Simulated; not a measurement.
Single-point calculation, with input and output: SnO₂

SnO₂ (P-1, 12 atoms in the cell), computed with DFT r2SCAN, scalar-relativistic, plane waves, PAW, no spin polarisation.

The structure derives from a Materials Project entry. It belongs to a series of runs on one base structure; here: band edges sought over the zone.

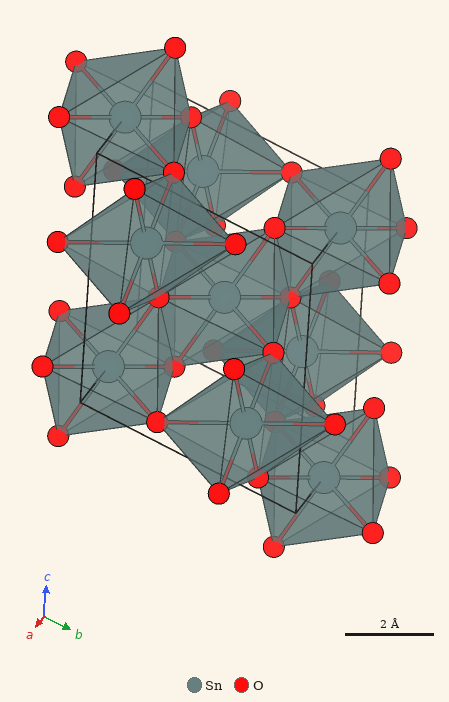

The structure as given in the input (polyhedral view of the cell of the calculation, seen slightly off an axis; polyhedra are completed across the faces of the cell).

Input:
```yaml
crystal:
  lattice:
    - [-3.2005645535, 3.365520571, 3.3655272524]
    - [3.2005645535, -3.365520571, 3.3655272524]
    - [3.148796958, 3.419956251, -3.3110914644]
  atoms:
    - { symbol: Sn, position: [1.0000014302, 0.2500011926, 0.7499997363] }
    - { symbol: Sn, position: [-1.4302e-06, 0.7499988074, 0.2500002637] }
    - { symbol: Sn, position: [0.5, 0.5, 0.5] }
    - { symbol: Sn, position: [0.5, 0.0, 0.0] }
    - { symbol: O, position: [0.1932910253, 0.1934244845, 0.4981822451] }
    - { symbol: O, position: [0.6934885605, 0.7489912369, 0.9443375983] }
    - { symbol: O, position: [0.193290669, 0.6934296122, 0.9981876995] }
    - { symbol: O, position: [0.3065273863, 0.7510247106, 0.5556620984] }
    - { symbol: O, position: [0.6934726137, 0.2489752894, 0.4443379016] }
    - { symbol: O, position: [0.3065114395, 0.2510087631, 0.0556624017] }
    - { symbol: O, position: [0.806709331, 0.3065703878, 0.0018123005] }
    - { symbol: O, position: [0.8067089747, 0.8065755155, 0.5018177549] }
basis:
  ecutwfc: 500
kpoints:
  mp_grid: { grid: [6, 6, 6] }
  band_path: { path: [VBM, CBM], npoints: 2 }
hamiltonian:
  xc: r2scan
scf:
  occupations: { method: gaussian, width: 0.02 }
output:
  forces: true
  stress: true
  eigenvalues: true
checkpoint:
  read: start.run
  write: ck
  compress: false
  write_wavefunctions: false
  write_every: 100000
```

Hardware: 2 threads of Arm Neoverse V2, 24 GiB of memory available, shared host.

Launched with:
```bash
dft run input.yaml --threads 2 --pin off --max-ram 5120MiB --backend cpu --events-out ev --progress --plain --runs-dir out
```

Output:
```
Warning: at least one further symmetry operation maps every atom of the structure, as the run holds it, onto an atom to within 2.26e-5 (fractional), and is not used: no operation is sought that the atoms, as the run holds them, miss by more than 2.00e-5, twice crystal.symmetry.tolerance (1.0e-5). The run uses 2 unitary operations. The run imposes no operation that its atoms and lattice do not hold. Figures that only the operations left out would make equal are not made equal, and some can differ by far more than the structure misses those operations by: interpolated phonon frequencies and what the tetrahedron methods give by atom among them (crystal.symmetry.tolerance lists what is known). If the more symmetric structure is meant (of a frozen-density pass: in the run whose state it reads), write the positions to more decimals or symmetrise them. If the atoms are displaced on purpose, the operation is rightly left out
Engine: dft, aarch64-unknown-linux-gnu
Pseudopotentials: kind: paw
Pseudopotential: Sn, paw, valence charge 14, recommended cutoff 500 eV (meta_gga), Sn.paw
Pseudopotential: O, paw, valence charge 6, recommended cutoff 500 eV (meta_gga), O.paw
Functional definition: r2SCAN
  parameter k0 = 0.174
  parameter k1 = 0.065
  parameter a1 = 4.9479
  exchange = r2scan_x(k0 = k0, k1 = k1, a1 = a1)
  correlation = r2scan_c
Crystal: 12 atoms, lattice volume = 145.008 Å³
Basis set: ecut = 500 eV, 3687 PW (Γ), exchange–correlation on 180×180×180 points (64 copies of the dense FFT grid, shifted against one another)
Bands: 64, of which v1, the nominal top of the filled ones, is band 52 counted from 1 (51 counted from 0)
Symmetry: 2 space group operations
Space group: P-1 (ITA 2), of the structure as read, at distance tolerance 5.3e-5 Å
k-points: 112 of 216
Non-local potential: Sn, projectors of the file, l = 0: 2, l = 1: 2, l = 2: 2, l = 3: 2
Non-local potential: O, projectors of the file, l = 0: 2, l = 1: 2, l = 2: 1
PAW form: soft (Blöchl's): semilocal exchange-correlation on the pseudo side does not see the compensation charge
PAW frozen core: Sn, regenerated for the run's functional (the file was generated under x = pbe(κ = 0.804, μ = 0.2195149727645171), c = pbe(β = 0.06672455060314922))
PAW frozen core: O, regenerated for the run's functional (the file was generated under x = pbe(κ = 0.804, μ = 0.2195149727645171), c = pbe(β = 0.06672455060314922))
PAW one-centre angular grid: Sn, 590 points (default); XC on 249 of its mesh's 2787 points in the sphere
PAW one-centre angular grid: O, 302 points (default); XC on 160 Gauss nodes
Initial density: read from a saved state, or passed on in memory by an earlier SCF of this step, an earlier step, the calling program or the single point that the run made first
Initial wavefunctions: pseudopotential atomic-orbital guess
Functional: x = r2scan, c = r2scan; τ floored in thin density (d = 2e-4 eV/Å³)
iter 1 solved again at ethr=9.68e-8 eV; its pass at ethr=3.10e-3 eV (dr2=1.01e-4 eV) is discarded
SCF iter   1: F=—  HF=-28704.834925 eV  |F-HF|=—  |Δ(HF+E_count)|=         —  Δρ=2.41e-6  dr2=4.76e-9  dr2_τ=8.30e-10  ethr=9.68e-8  ⟨swp⟩=3.9  Hψ=51085  notcnv=0
eigensolver tolerance schedule: the retry pair's looser diagonalisation over-reported the residual by 21120.96 of it (diagonalisation noise at 1.93 of the residual, at the tolerance the schedule requests for it); recorded, not acted on — ethr = c·dr2/N_el stays at c = 1.0e-1
preconditioner: auto → Resta (q_TF=auto, 2.581 Å⁻¹)  ε∞=3.3  [insulator: Δε(μ)=1.804 eV  Ē_g=20.818 eV  σ=0.020 eV  W_gap=1.00  n_scr=42 (ndim 8)  ℏωp=31.4 eV  f_vac=0.032  D(μ)=0.00/eV (n_scr^D=0)  ε∞_Penn≈3.3]
SCF iter   2: F=—  HF=-28704.835012 eV  |F-HF|=—  |Δ(HF+E_count)|=   8.71e-5  Δρ=1.79e-6  dr2=3.04e-9  dr2_τ=6.86e-10  ethr=4.58e-12  ⟨swp⟩=9.1  Hψ=32667  notcnv=0
SCF iter   3: F=-28704.835012 eV  HF=-28704.835012 eV  |F-HF|=2.84e-10  |Δ(HF+E_count)|=  6.37e-10  Δρ=8.93e-7  dr2=6.72e-10  dr2_τ=5.87e-11  ethr=2.92e-12  ⟨swp⟩=1.6  Hψ=18196  notcnv=0
SCF 1 converged in 3 iterations: F = -28704.835012 eV  dr2 = 6.72e-10
  greatest PAW one-centre occupation: 0.996 electrons in one spin orbital (limit 2), on the Sn atom at site 1 (counted from 0), in its partial waves of l = 2
NSCF: frozen V_eff on 112 k-points
NSCF: frozen V_eff on 112 k-points
NSCF: frozen V_eff on 38 k-points
NSCF: frozen V_eff on 11 k-points
NSCF: frozen V_eff on 7 k-points
NSCF: frozen V_eff on 7 k-points
NSCF: frozen V_eff on 7 k-points
NSCF: frozen V_eff on 7 k-points
NSCF: frozen V_eff on 3 k-points
SCF converged after 3 iterations
Free energy (F): -28704.835012 eV
Harris-Foulkes:  -28704.835012 eV  (|F-HF|=2.84e-10)
Internal energy: -28704.835012 eV  (E = F + TS)
E sigma→0 (E₀):  -28704.835012 eV
Fermi energy:    9.782118 eV
--- Per-component energies (eV) ---
  E_band       = -330.750267
  E_kinetic    = 2172.056239
  E_local      = -5788.693172  (includes V_loc(G=0)·N_el)
  E_nonlocal   = 263.157431
  E_hartree    = 3012.421061
  E_xc         = -2071.786007
  E_vxc        = -1245.592935  (∫ρ·V_xc dr)
  E_paw        = -17972.733445  (= ΣΔE_a)
  E_vpaw       = -1835.139127  (= ΣTr[D̂ρ^β])
  E_aug_tail   = 0.008036  (compensation charges beyond the density's cutoff)
  E_vtau       = 78.612016  (kinetic-family band-sum trace: ∫τ·v_τ [+ j·A + Jᵃ·Aᵃ] dr)
  E_ewald      = -8321.950906
  E_core_change = 2.685752  (= ΣΔE_core)
  E_smearing   = -0.000000  (= −TS)
  E_closure    = -0.000000  (closes the sum)
  Σ components = -28704.835012   (vs F -28704.835012, Δ=0.00e0)
--- Forces (eV/Å), atoms counted from 1 ---
  atom   1  Sn     0.00004758    -0.00000093     0.00000790
  atom   2  Sn    -0.00004758     0.00000093    -0.00000790
  atom   3  Sn     0.00000000     0.00000000     0.00000000
  atom   4  Sn     0.00000000     0.00000000     0.00000000
  atom   5  O      0.00305656    -0.00038242    -0.00439141
  atom   6  O      0.00033677     0.00129720    -0.00233991
  atom   7  O      0.00211150    -0.00038908    -0.00434199
  atom   8  O     -0.00031409    -0.00128162     0.00163983
  atom   9  O      0.00031409     0.00128162    -0.00163983
  atom  10  O     -0.00033677    -0.00129720     0.00233991
  atom  11  O     -0.00211150     0.00038908     0.00434199
  atom  12  O     -0.00305656     0.00038242     0.00439141
  max |Σ_I F_I| component: 1.73e-18 eV/Å
--- Stress (GPa, compression-positive) ---
        2.408012      -0.054761      -0.824220
       -0.054762      -2.109747      -0.351273
       -0.824220      -0.351273       1.208682
  P = ⅓ Tr σ = 0.5023 GPa (5.023 kbar)
--- Band table (eV; the first three rows and the last of 112) ---
  k-point 0: bands = ["-12.8915", "-12.6851", "-12.6089", "-12.0944", "-12.0657", "-12.0242", "-11.7066", "-11.7036", "-11.6620", "-11.6091", "-11.5754", "-11.5617", "-11.5466", "-11.5080", "-11.4728", "-11.4715", "-11.4619", "-11.4604", "-11.4340", "-11.4287", "-10.8271", "-9.2276", "-9.1190", "-9.0319", "-8.9606", "-7.6304", "-7.5768", "-7.2169", "0.8005", "1.0253", "1.0550", "3.8805", "3.9348", "4.8006", "4.8154", "5.0545", "5.7453", "6.3229", "6.3916", "6.4919", "6.4971", "6.9405", "6.9773", "7.6611", "7.7472", "7.9024", "7.9340", "7.9653", "8.0638", "8.0660", "8.1276", "8.8804", "10.6839", "14.3478", "14.3917", "15.8260", "15.9779", "16.0485", "18.4901", "18.5670", "19.9698", "20.4771", "20.8543", "20.8812"]
  k-point 1: bands = ["-12.8366", "-12.6367", "-12.6266", "-12.1279", "-12.0020", "-11.9924", "-11.8006", "-11.7751", "-11.6860", "-11.6140", "-11.5700", "-11.5563", "-11.5415", "-11.5079", "-11.4857", "-11.4744", "-11.4744", "-11.4711", "-11.4504", "-11.4444", "-10.7553", "-9.1313", "-9.0956", "-9.0066", "-8.9833", "-7.7282", "-7.5723", "-7.3030", "0.8957", "1.2227", "1.2921", "4.0785", "4.1333", "4.5897", "4.8783", "5.1294", "5.3715", "5.8623", "6.1976", "6.3271", "6.4280", "7.0372", "7.2329", "7.3717", "7.5072", "7.8274", "7.8803", "7.9454", "8.0124", "8.0386", "8.1474", "8.7702", "11.4277", "14.5501", "14.5868", "15.8302", "16.3903", "16.4536", "18.4035", "18.7597", "19.6117", "20.4913", "20.7532", "20.8866"]
  k-point 2: bands = ["-12.6955", "-12.6118", "-12.4961", "-12.2249", "-12.1182", "-12.0255", "-11.8710", "-11.8599", "-11.6497", "-11.6024", "-11.5606", "-11.5430", "-11.5428", "-11.5300", "-11.5060", "-11.5002", "-11.4932", "-11.4779", "-11.4777", "-11.4658", "-10.5095", "-9.5583", "-8.9171", "-8.7766", "-8.7646", "-7.9952", "-7.5647", "-7.4777", "1.1939", "1.5663", "1.9987", "3.8953", "4.4355", "4.6304", "4.6969", "5.0916", "5.1667", "5.4198", "5.8609", "5.9829", "6.2615", "6.6623", "6.8795", "7.3495", "7.4948", "7.6405", "7.7705", "7.8726", "8.0105", "8.1208", "8.1709", "8.5637", "12.8023", "14.6701", "15.1885", "15.9195", "17.3510", "17.3857", "18.2753", "19.0041", "19.1183", "19.6195", "20.5933", "20.8343"]
  k-point 111: bands = ["-12.6705", "-12.6503", "-12.5937", "-12.5729", "-12.0788", "-12.0486", "-11.7084", "-11.6984", "-11.6645", "-11.6634", "-11.5731", "-11.5443", "-11.5275", "-11.5134", "-11.4916", "-11.4783", "-11.4687", "-11.4595", "-11.4350", "-11.4330", "-9.3316", "-9.2332", "-9.1851", "-9.1231", "-9.0051", "-8.9478", "-7.5641", "-7.5044", "1.8188", "1.8200", "3.3702", "3.4788", "4.6149", "4.7220", "4.9778", "4.9938", "5.1130", "5.1551", "5.8994", "6.0378", "6.2653", "6.3230", "6.9213", "6.9450", "7.1951", "7.2484", "7.5570", "7.5910", "7.6691", "7.6744", "7.8891", "7.9851", "14.3356", "14.3852", "15.7418", "15.7545", "17.1486", "17.1617", "19.3383", "19.4038", "20.5407", "20.6037", "20.6461", "20.6510"]
```

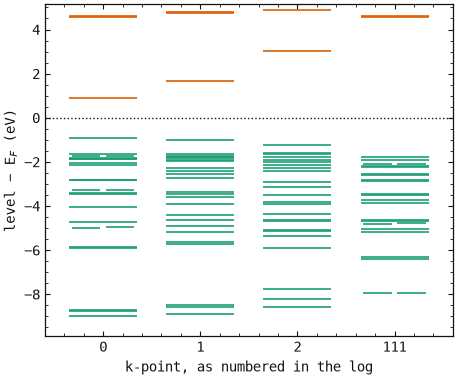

Kohn–Sham levels near the Fermi level (dotted) at the few k-points that the log prints; levels within 0.02 eV of each other stand side by side. Among these points the highest filled and lowest empty levels are 1.80 eV apart, which is the gap on the mesh.

Summary:

| quantity | value |
| --- | --- |
| outcome | converged |
| space group (tolerance 0.01 Å) | P-1 (2) |
| electrons treated | 104 |
| free energy | −28704.8350 eV |
| Fermi energy | 9.782 eV |
| gap on the k-point mesh | 1.80 eV |
| gap on the band path | 1.80 eV |
| pressure | 0.50 GPa |
| largest force (length of the vector) | 0.005 eV/Å |
| wall time | 1.8 min (CPU time 3.6 min) |
| peak memory | 1.3 GiB |
